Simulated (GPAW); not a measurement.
# Near-edge structure at the O K edge of Li2O (Fm-3m), part 2 of 3

What does one-electron theory with a core hole give for the O K edge of Li2O (Fm-3m)?

GPAW 26.7.0; X-ray absorption from dipole matrix elements to empty bands, plane-wave PAW PBE.

So far. Step 2 (The field without a hole): The mesh shows a gap of 5.06 eV, so the hole is first treated in a charged cell, without the excited electron. Step 3 (Spectrum without a core hole, O atom 1): Main maxima below 24 eV (height): 2.5 eV (1.83), 8.6 eV (3.96), 13.4 eV (0.55) and 21.8 eV (1.34). A K edge sees empty p states on the absorber.

## 5. Spectrum with FCH, O atom 1

The holes are 6.5 Å apart. In GPAW the data set carries the hole's charge, so charge=0 means a charged cell and charge=-1 a neutral one. The excited electron is left out and a uniform background balances the charge. After the field has converged, empty bands are computed with the density fixed and the dipole matrix elements are summed.

The input, xas.py:

```python
import numpy as np
from ase import Atoms
from ase.parallel import parprint, paropen
from gpaw import GPAW, PW, FermiDirac, Mixer, MixerDif, setup_paths
from gpaw.test import gen
setup_paths.insert(0, '.')
gen('O', name='fch1s', xcname='PBE', corehole=(1, 0, 1), write_xml=True)
from gpaw.mpi import world
world.barrier()

atoms = Atoms('O8Li16',
    cell=[[0, 4.61, 4.61],
     [4.61, 0, 4.61],
     [4.61, 4.61, 0]],
    scaled_positions=[[0, 0, 0],
     [0, 0, 0.5],
     [0, 0.5, 0],
     [0.5, 0, 0],
     [0, 0.5, 0.5],
     [0.5, 0, 0.5],
     [0.5, 0.5, 0],
     [0.5, 0.5, 0.5],
     [0.375, 0.375, 0.375],
     [0.375, 0.375, 0.875],
     [0.375, 0.875, 0.375],
     [0.875, 0.375, 0.375],
     [0.375, 0.875, 0.875],
     [0.875, 0.375, 0.875],
     [0.875, 0.875, 0.375],
     [0.875, 0.875, 0.875],
     [0.125, 0.125, 0.125],
     [0.125, 0.125, 0.625],
     [0.125, 0.625, 0.125],
     [0.625, 0.125, 0.125],
     [0.125, 0.625, 0.625],
     [0.625, 0.125, 0.625],
     [0.625, 0.625, 0.125],
     [0.625, 0.625, 0.625]],
    pbc=True)
atoms.calc = calc = GPAW(legacy_gpaw=True, mode=PW(500), xc='PBE', setups={0: 'fch1s'},
    kpts={'size': (4, 4, 4), 'gamma': True}, occupations=FermiDirac(0.02),
    charge=0, mixer=Mixer(0.1, 5, 50), maxiter=150,
    convergence={'density': 0.0001}, txt='scf.txt')
energy = atoms.get_potential_energy() + calc.get_reference_energy()
ef = calc.get_fermi_level()
out = dict(energy=energy, fermi=ef, forces=atoms.get_forces().tolist())
parprint(f'all-electron energy {energy:.4f} eV, Fermi level {ef:.4f} eV')
ev = np.array([[calc.get_eigenvalues(k, s) for k in range(len(calc.get_ibz_k_points()))] for s in range(calc.get_number_of_spins())])
out['homo'], out['lumo'], out['counts'] = ev[ev < ef].max(), ev[ev > ef].min(), sorted(set((ev < ef).sum((0, 2)).tolist()))
out['filled'] = (ev[:, 0] < ef).sum(1).tolist()

from ase.units import Ha
from gpaw.xas import dipole_matrix_elements
nb = int(calc.get_number_of_electrons() / 2) + 119
top, nb = nb, nb + 8 + nb // 12
nscf = calc.fixed_density(kpts={'size': (4, 4, 4), 'gamma': True}, nbands=nb,
    convergence={'bands': top, 'eigenstates': 1e-5}, maxiter=60, txt='nscf.txt')
cell = atoms.cell.array
ops = [cell.T @ U.T @ np.linalg.inv(cell.T) for U in nscf.wfs.kd.symmetry.op_scc]
filled = [32]  # bands filled in the ground state, by spin
E = np.arange(-6, 34, 0.1)
fwhm = np.interp(E, [4, 25], [0.9, 3.5])
Y, X, zero, highest = 0, 0, 1e9, 1e9
for spin in range(nscf.get_number_of_spins()):
    wfs = nscf.wfs
    A = dipole_matrix_elements(wfs.setups[0])
    eps = np.zeros((wfs.kd.nibzkpts, nb))
    d = np.zeros((3, A.shape[1], wfs.kd.nibzkpts, nb), complex)
    for kpt in wfs.kpt_u:
        if kpt.s == spin and 0 in kpt.P_ani:
            eps[kpt.k] = kpt.eps_n * Ha
            d[:, :, kpt.k] = (kpt.weight * wfs.nspins / 2) ** 0.5 * np.inner(A, kpt.P_ani[0])
    world.sum(eps)
    world.sum(d)
    T = np.einsum('amkn,bmkn->abkn', d, d.conj()).real
    T = sum(np.einsum('ai,ijkn,bj->abkn', R, T, R) for R in ops) / len(ops)
    empty = np.ones_like(eps, bool) & (np.arange(nb) >= filled[spin])
    zero, highest = min(zero, eps[empty].min()), min(highest, eps[:, top - 1].min())
    lines = [(eps, T, empty)] if spin == 0 else lines + [(eps, T, empty)]
for eps, T, empty in lines:
    f = np.einsum('aakn->akn', T).reshape(3, -1)
    x = eps.ravel() - zero
    w = np.interp(x, E, fwhm) / 2.35482
    g = np.exp(-0.5 * ((E[:, None] - x) / w) ** 2) / (w * (2 * np.pi) ** 0.5)
    Y = Y + (f * empty.ravel()) @ g.T
    X = X + (f * ~empty.ravel()) @ g.T
out.update(E=E.round(2).tolist(), xas=Y.tolist(), xes=X.tolist(), zero=zero, valid=highest - zero, nk=len(eps), nb=nb)
for i in range(0, len(E), 10):
    parprint(f'{E[i]:7.2f}', *(f'{v:10.3e}' for v in Y[:, i]))
import json
with paropen('out.json', 'w') as f:
    json.dump(out, f)
```

Launch:

```sh
> OMP_NUM_THREADS=1 mpirun -n 4 gpaw python xas.py
```

Numbers of over 12 decimals in the logs are rounded to 6 here.

Log:

```text
Input parameters:
  convergence: {density: 0.0001}
  kpts: {gamma: True,
         size: (4, 4, 4)}
  maxiter: 150
  mixer: {backend: pulay,
          beta: 0.1,
          method: separate,
          nmaxold: 5,
          weight: 50}
  mode: {ecut: 500.0,
         name: pw}
  occupations: {fixmagmom: False,
                name: fermi-dirac,
                width: 0.02}
  setups: {0: fch1s}
  xc: PBE

Initialize ...

[... PAW data sets ...]

Reference energy: -19016.624601  # eV

Spin-paired calculation

[... convergence settings ...]
Symmetries present (total): 48
  [... symmetry matrices ...]

64 k-points: 4 x 4 x 4 Monkhorst-Pack grid + [1/8,1/8,1/8]
8 k-points in the irreducible part of the Brillouin zone
       k-points in crystal coordinates                weights
   0:     0.00000000    0.00000000    0.00000000          1/64
   1:     0.25000000    0.25000000    0.00000000          6/64
   2:     0.25000000    0.25000000    0.25000000          8/64
   3:     0.50000000    0.25000000   -0.25000000          6/64
   4:     0.50000000    0.25000000    0.25000000         12/64
   5:     0.50000000    0.50000000    0.00000000          3/64
   6:     0.50000000    0.50000000    0.25000000         24/64
   7:     0.50000000    0.50000000    0.50000000          4/64

Wave functions: Plane wave expansion
  Cutoff energy: 500.000 eV
  Number of coefficients (min, max): 4940, 4992
  Pulay-stress correction: 0.000000 eV/Ang^3 (de/decut=0.000000)
  Using FFTW library
  Wavefunction extrapolation:
    Improved wavefunction reuse through dual PAW basis

Occupation numbers: Fermi-Dirac:
  width: 0.0200  # eV

Eigensolver
   Davidson(niter=2)

Densities:
  Coarse grid: 35*35*35 grid
  Fine grid: 70*70*70 grid
  Total Charge: 1.000000

Density mixing:
  Method: separate
  Backend: pulay
  Linear mixing parameter: 0.1
  old densities: 5
  Width of damping distribution: 1.1
  Damping of long wavelength oscillations: 50

[... Hamiltonian set-up ...]
Number of atoms: 24
Number of atomic orbitals: 96
Number of bands in calculation: 43
Number of valence electrons: 64
Bands to converge: occupied

... initialized

Initializing position-dependent things.

Density initialized from atomic densities
Creating initial wave functions:
  43 bands from LCAO basis set

                                Li
                         Li

                          Li
                   Li    Li    Li
                  Li   Li
                     O
              O    Li    Li
            Li    Li   Li
                Li
        O           O
             O    Li
           Li
              O
       O

Atomic positions and initial magnetic moments

Positions:
   0 O      0.000000    0.000000    0.000000    ( 0.0000,  0.0000,  0.0000)
   1 O      2.305000    2.305000    0.000000    ( 0.0000,  0.0000,  0.0000)
   2 O      2.305000    0.000000    2.305000    ( 0.0000,  0.0000,  0.0000)
   3 O      0.000000    2.305000    2.305000    ( 0.0000,  0.0000,  0.0000)
   4 O      4.610000    2.305000    2.305000    ( 0.0000,  0.0000,  0.0000)
   5 O      2.305000    4.610000    2.305000    ( 0.0000,  0.0000,  0.0000)
   6 O      2.305000    2.305000    4.610000    ( 0.0000,  0.0000,  0.0000)
[...]
21 Li     3.457500    5.762500    3.457500    ( 0.0000,  0.0000,  0.0000)
  22 Li     3.457500    3.457500    5.762500    ( 0.0000,  0.0000,  0.0000)
  23 Li     5.762500    5.762500    5.762500    ( 0.0000,  0.0000,  0.0000)

Unit cell:
           periodic     x           y           z      points  spacing
  1. axis:    yes    0.000000    4.610000    4.610000    35     0.1521
  2. axis:    yes    4.610000    0.000000    4.610000    35     0.1521
  3. axis:    yes    4.610000    4.610000    0.000000    35     0.1521

  Lengths:   6.519525   6.519525   6.519525
  Angles:   60.000000  60.000000  60.000000

Effective grid spacing dv^(1/3) = 0.1659

iter:   1  -140.352871
iter:   2  -137.012262   -1.42  -0.82
iter:   3  -132.980621   -1.17  -0.89
iter:   4  -132.650567   -2.22  -1.10
iter:   5  -132.794670   -1.99  -1.34
iter:   6  -132.708648   -2.28  -1.94
iter:   7  -132.699541   -3.48  -2.07
iter:   8  -132.706945c  -3.19  -2.26
iter:   9  -132.685006c  -3.35  -2.11
iter:  10  -132.688300c  -4.42  -2.52
iter:  11  -132.685931c  -3.62  -2.34
iter:  12  -132.685472c  -4.92  -3.03
iter:  13  -132.685530c  -5.21  -3.44
iter:  14  -132.685533c  -5.39  -3.34
iter:  15  -132.685510c  -6.08  -3.62
iter:  16  -132.685566c  -5.51  -3.80
iter:  17  -132.685514c  -5.74  -3.44
iter:  18  -132.685516c  -6.61  -4.25c
iter:  19  -132.685512c  -7.09  -4.03c
iter:  20  -132.685513c  -7.71c -4.73c

Converged after 20 iterations.

Dipole moment: (0.000000, 0.000000, 0.000000) |e|*Ang

Energy contributions relative to reference atoms: (reference = -19016.624601)

Kinetic:       +117.796898
Potential:     -119.345275
External:        +0.000000
XC:            -131.430721
Entropy (-ST):   -0.000000
Local:           +0.293585
SIC:             +0.000000
--------------------------
Free energy:   -132.685513
Extrapolated:  -132.685513

Showing only first 2 kpts
 Kpt  Band  Eigenvalues  Occupancy
  0    30      1.76298    2.00000
  0    31      1.76298    2.00000
  0    32      6.03431    0.00000
  0    33      6.39250    0.00000

  1    30      1.58656    2.00000
  1    31      1.58738    2.00000
  1    32      6.57860    0.00000
[...]
Fermi level: 2.53015

Gap: 4.271 eV
Transition (v -> c):
  (s=0, k=0, n=31, [0.00, 0.00, 0.00]) -> (s=0, k=0, n=32, [0.00, 0.00, 0.00])
No difference between direct/indirect transitions

Forces in eV/Ang:
  0 O     0.00000    0.00000    0.00000
  1 O    -0.00000    0.00000    0.00000
  2 O     0.00000    0.00000    0.00000
  3 O     0.00000   -0.00000   -0.00000
  4 O     0.00000    0.00000   -0.00000
  5 O     0.00000    0.00000    0.00000
  6 O     0.00000    0.00000   -0.00000
[...]
21 Li    0.08390   -0.08390    0.08390
 22 Li    0.08390    0.08390   -0.08390
 23 Li   -0.08390   -0.08390   -0.08390
Scalar-relativistic atomic PBE calculation for O (Oxygen, Z=8)
Core hole in 1s state (1s occupation: 1.0)
300 radial gridpoints.
|------------------------------------------------|
|------------------------------------------------|
[... the atom generator's iteration count ...]

Energy contributions:
-------------------------
Kinetic:      +54.482386
XC:            -6.221029
Potential:   -102.872811
-------------------------
Total:        -54.611454

state      eigenvalue         ekin         rmax
-----------------------------------------------
1s^1.0 :   -21.894578    30.998381        0.126
2s^2.0 :    -1.608483     4.112072        0.796
2p^4.0 :    -1.062351     3.814965        0.685
-----------------------------------------------
(units: Bohr and Hartree)

Generating PAW setup
Kinetic energy of the core from tauc = 31.023928
Cutoffs:
rc(s)=1.300
rc(p)=1.130
rc(d)=1.170
rc(vbar)=1.300
rc(comp)=1.260
rc(nct)=1.300

Kinetic energy of the core states: 30.998381
Charge: 1.0
Core electrons: 1.0
Valence electrons: 6.0
Pseudo-core charge: 0.000187
Shape function alpha=6.299
Pseudo-electron charge 5.288669
state    eigenvalue         norm
--------------------------------
2s(2) :    -1.608483     1.066038
*s    :    -0.608483
2p(4) :    -1.062351     0.789101
*p    :    -0.062351
*d    :     0.000000
--------------------------------

Diagonalizing with gridspacing h=0.050

state   all-electron     PAW
-------------------------------
2s:      -1.608483    -1.609927
2p:      -1.062351    -1.068630
*d:                   -0.061610
*f:                   -0.013338
-------------------------------
all-electron energy -19149.3101 eV, Fermi level 2.5301 eV
[...]
31.00  3.997e-05  3.997e-05  3.997e-05
  32.00  3.911e-05  3.911e-05  3.911e-05
  33.00  3.756e-05  3.756e-05  3.756e-05
```

Run time: 61 s. Hardware: 4 MPI ranks of Arm Neoverse V2, shared host; peak memory 0.41 GiB; 4.1 min of CPU time.

The O K spectrum, O atom 1, full core hole (charged cell) (energy from the lowest empty level; intensity scaled to a mean of 1 over the first 20 eV):

```csv
E (eV),intensity
-2.0,0.00
-0.5,0.00
1.0,0.56
2.5,2.43
4.0,0.37
5.5,0.69
7.0,3.04
8.5,2.17
10.0,0.42
11.5,0.15
13.0,0.35
14.5,0.43
16.0,0.47
17.5,0.91
19.0,0.94
20.5,1.12
22.0,1.20
23.5,0.67
25.0,0.41
26.5,0.40
28.0,0.48
29.5,0.57
```

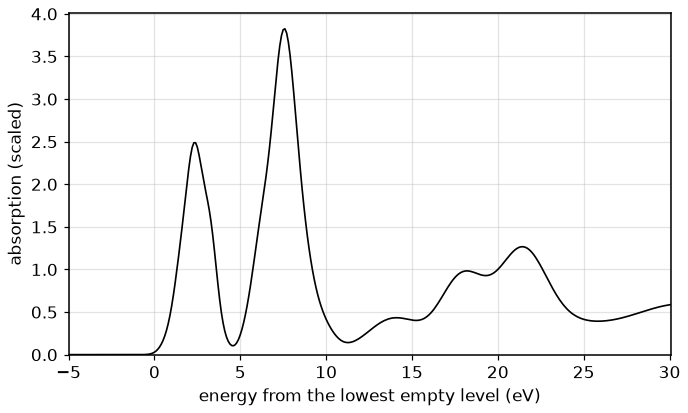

The O K edge, O atom 1, full core hole (charged cell): main maxima at 2.3, 7.6 and 21.4 eV.

Main maxima below 24 eV (height): 2.3 eV (2.49), 7.6 eV (3.82) and 21.4 eV (1.27). 

The hole costs E(hole) − E(ground) = 534.12 eV, and the lowest empty level of the hole cell on the spectrum's mesh lies at 6.03 eV, which puts the zero at 540.15 eV. One term is added: -8.91 eV, since the hole is spin-paired here and a spin-polarised one costs that much less in the free atom (computed apart). The photon energy is then 531.24 eV. The functional and the charged cell's background leave an error of a few eV in such absolute values.

## 6. Reference energy of the supercell

The cell changes for the next run, so it gets a reference energy of its own.

The input, scf.py:

```python
import numpy as np
from ase import Atoms
from ase.parallel import parprint, paropen
from gpaw import GPAW, PW, FermiDirac, Mixer, MixerDif, setup_paths
from gpaw.test import gen
setup_paths.insert(0, '.')
gen('O', name='nch1s', xcname='PBE', corehole=(1, 0, 0), write_xml=True)
from gpaw.mpi import world
world.barrier()

atoms = Atoms('O4Li8',
    cell=[[0, -4.61, 0],
     [-4.61, 0, 0],
     [0, 0, -4.61]],
    scaled_positions=[[0, 0, 0],
     [0.5, 0, 0.5],
     [0, 0.5, 0.5],
     [0.5, 0.5, 0],
     [0.25, 0.25, 0.25],
     [0.75, 0.25, 0.75],
     [0.25, 0.75, 0.75],
     [0.75, 0.75, 0.25],
     [0.75, 0.75, 0.75],
     [0.25, 0.75, 0.25],
     [0.75, 0.25, 0.25],
     [0.25, 0.25, 0.75]],
    pbc=True)
atoms.calc = calc = GPAW(legacy_gpaw=True, mode=PW(500), xc='PBE', setups={0: 'nch1s'},
    kpts={'size': (4, 4, 4), 'gamma': True}, occupations=FermiDirac(0.02),
    charge=0, mixer=Mixer(0.1, 5, 50), maxiter=150,
    convergence={'density': 0.0001}, txt='scf.txt')
energy = atoms.get_potential_energy() + calc.get_reference_energy()
ef = calc.get_fermi_level()
out = dict(energy=energy, fermi=ef, forces=atoms.get_forces().tolist())
parprint(f'all-electron energy {energy:.4f} eV, Fermi level {ef:.4f} eV')
ev = np.array([[calc.get_eigenvalues(k, s) for k in range(len(calc.get_ibz_k_points()))] for s in range(calc.get_number_of_spins())])
out['homo'], out['lumo'], out['counts'] = ev[ev < ef].max(), ev[ev > ef].min(), sorted(set((ev < ef).sum((0, 2)).tolist()))
out['filled'] = (ev[:, 0] < ef).sum(1).tolist()
import json
with paropen('out.json', 'w') as f:
    json.dump(out, f)
```

Launch:

```sh
> OMP_NUM_THREADS=1 mpirun -n 4 gpaw python scf.py
```

Log:

```text
Input parameters:
  convergence: {density: 0.0001}
  kpts: {gamma: True,
         size: (4, 4, 4)}
  maxiter: 150
  mixer: {backend: pulay,
          beta: 0.1,
          method: separate,
          nmaxold: 5,
          weight: 50}
  mode: {ecut: 500.0,
         name: pw}
  occupations: {fixmagmom: False,
                name: fermi-dirac,
                width: 0.02}
  setups: {0: nch1s}
  xc: PBE

Initialize ...

[...]
--------------------------------
2s(2) :    -0.880545     1.081993
*s    :     0.119455
2p(4) :    -0.331818     0.878848
*p    :     0.668182
*d    :     0.000000
--------------------------------

Diagonalizing with gridspacing h=0.050

state   all-electron     PAW
-------------------------------
2s:      -0.880545    -0.881653
2p:      -0.331818    -0.335594
*d:                    0.049820
*f:                    0.077145
-------------------------------
all-electron energy -9841.7255 eV, Fermi level 2.6067 eV
[key lines of the parts left out:]
Converged after 13 iterations.
Dipole moment: (-0.000000, -0.000000, -0.000000) |e|*Ang
Free energy:    -56.013643
Fermi level: 2.60674
```

The job ended after 5.5 s (4 MPI ranks; peak memory 0.19 GiB; 21 s of CPU time).

Reference energy: -9841.726 eV with the cores included.

## 7. Spectrum with FCH, O atom 1

A smaller cell brings the holes closer; here they are 4.6 Å apart.

Changed against the first core-hole run: supercell atoms from 24 to 12.

Edit xas.py of step 5 so:

```diff
@@ -10,30 +10,18 @@
 
-atoms = Atoms('O8Li16',
-    cell=[[0, 4.61, 4.61],
-     [4.61, 0, 4.61],
-     [4.61, 4.61, 0]],
+atoms = Atoms('O4Li8',
+    cell=[[0, -4.61, 0],
+     [-4.61, 0, 0],
+     [0, 0, -4.61]],
     scaled_positions=[[0, 0, 0],
-     [0, 0, 0.5],
-     [0, 0.5, 0],
-     [0.5, 0, 0],
+     [0.5, 0, 0.5],
      [0, 0.5, 0.5],
-     [0.5, 0, 0.5],
      [0.5, 0.5, 0],
-     [0.5, 0.5, 0.5],
-     [0.375, 0.375, 0.375],
-     [0.375, 0.375, 0.875],
-     [0.375, 0.875, 0.375],
-     [0.875, 0.375, 0.375],
-     [0.375, 0.875, 0.875],
-     [0.875, 0.375, 0.875],
-     [0.875, 0.875, 0.375],
-     [0.875, 0.875, 0.875],
-     [0.125, 0.125, 0.125],
-     [0.125, 0.125, 0.625],
-     [0.125, 0.625, 0.125],
-     [0.625, 0.125, 0.125],
-     [0.125, 0.625, 0.625],
-     [0.625, 0.125, 0.625],
-     [0.625, 0.625, 0.125],
-     [0.625, 0.625, 0.625]],
+     [0.25, 0.25, 0.25],
+     [0.75, 0.25, 0.75],
+     [0.25, 0.75, 0.75],
+     [0.75, 0.75, 0.25],
+     [0.75, 0.75, 0.75],
+     [0.25, 0.75, 0.25],
+     [0.75, 0.25, 0.25],
+     [0.25, 0.25, 0.75]],
     pbc=True)
@@ -53,5 +41,5 @@
 from gpaw.xas import dipole_matrix_elements
-nb = int(calc.get_number_of_electrons() / 2) + 119
+nb = int(calc.get_number_of_electrons() / 2) + 61
 top, nb = nb, nb + 8 + nb // 12
-nscf = calc.fixed_density(kpts={'size': (4, 4, 4), 'gamma': True}, nbands=nb,
+nscf = calc.fixed_density(kpts={'size': (5, 5, 5), 'gamma': True}, nbands=nb,
     convergence={'bands': top, 'eigenstates': 1e-5}, maxiter=60, txt='nscf.txt')
@@ -59,3 +47,3 @@
 ops = [cell.T @ U.T @ np.linalg.inv(cell.T) for U in nscf.wfs.kd.symmetry.op_scc]
-filled = [32]  # bands filled in the ground state, by spin
+filled = [16]  # bands filled in the ground state, by spin
 E = np.arange(-6, 34, 0.1)
```

Launch:

```sh
> OMP_NUM_THREADS=1 mpirun -n 4 gpaw python xas.py
```

Log:

```text
Input parameters:
  convergence: {density: 0.0001}
  kpts: {gamma: True,
         size: (4, 4, 4)}
  maxiter: 150
  mixer: {backend: pulay,
          beta: 0.1,
          method: separate,
          nmaxold: 5,
          weight: 50}
  mode: {ecut: 500.0,
         name: pw}
  occupations: {fixmagmom: False,
                name: fermi-dirac,
                width: 0.02}
  setups: {0: fch1s}
  xc: PBE

Initialize ...

[...]
*p    :    -0.062351
*d    :     0.000000
--------------------------------

Diagonalizing with gridspacing h=0.050

state   all-electron     PAW
-------------------------------
2s:      -1.608483    -1.609927
2p:      -1.062351    -1.068630
*d:                   -0.061610
*f:                   -0.013338
-------------------------------
all-electron energy -9307.9756 eV, Fermi level 2.7852 eV
[...]
32.00  3.860e-05  3.860e-05  3.860e-05
  33.00  3.986e-05  3.986e-05  3.986e-05
[key lines of the parts left out:]
Converged after 16 iterations.
Dipole moment: (-0.000000, -0.000000, -0.000000) |e|*Ang
Free energy:    -77.062725
Fermi level: 2.78519
```

Elapsed: 14 s, on 4 MPI ranks; peak memory 0.21 GiB.

```csv
E (eV),first run,this run
-2.0,0.00,0.00
-1.0,0.00,0.00
0.0,0.03,0.03
1.0,0.56,0.59
2.0,2.18,1.38
3.0,1.91,1.23
4.0,0.37,0.30
5.0,0.23,0.68
6.0,1.39,1.31
7.0,3.04,4.50
8.0,3.32,2.56
9.0,1.26,1.09
10.0,0.42,0.51
11.0,0.15,0.32
12.0,0.20,0.43
13.0,0.35,0.53
14.0,0.43,0.53
15.0,0.41,0.47
16.0,0.47,0.51
17.0,0.76,0.73
18.0,0.98,0.88
19.0,0.94,0.87
20.0,1.00,0.97
21.0,1.23,1.22
22.0,1.20,1.27
23.0,0.85,1.01
24.0,0.54,0.66
25.0,0.41,0.46
26.0,0.39,0.41
27.0,0.42,0.43
28.0,0.48,0.47
```

The scaled spectrum changes by 28 % r.m.s. The highest intensity below 16 eV goes from 7.6 eV (3.82) to 7.2 eV (4.67).

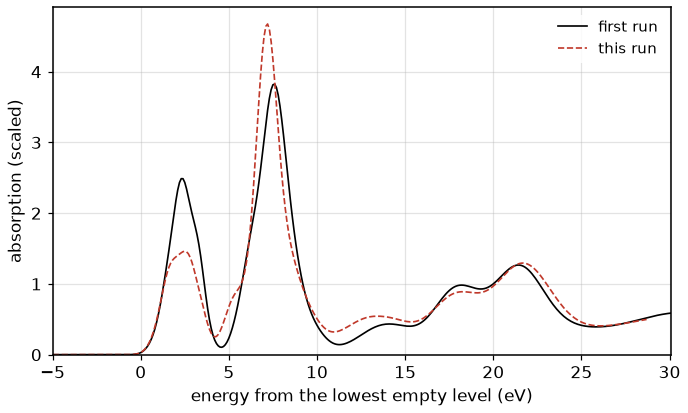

The effect of the change (supercell atoms from 24 to 12).

The photon energy of the zero moves by -0.39 eV.

(Part 2 of 3 ends here.)

[Banner, clock and machine lines of the logs are left out without a mark of their own.]

[Logs are printed without paths, hosts, clocks, repeated set-up lines and the standing remarks that a program may print on its own settings, such as how far it seeks lower states.]

[Hosts, paths, dates, database ids (printed as entryN), source tags and the programs' standing remarks are cut or masked in the printed files.]

[Lists of maxima count a maximum above −3 eV only where it reaches 4 % of the highest in the window and stands out from its surroundings by 2 % of it (1.5 % where it reaches 55 %); shoulders and weaker maxima are passed over, and of the rest the first, up to two pre-edge ones and the few strongest are named.]
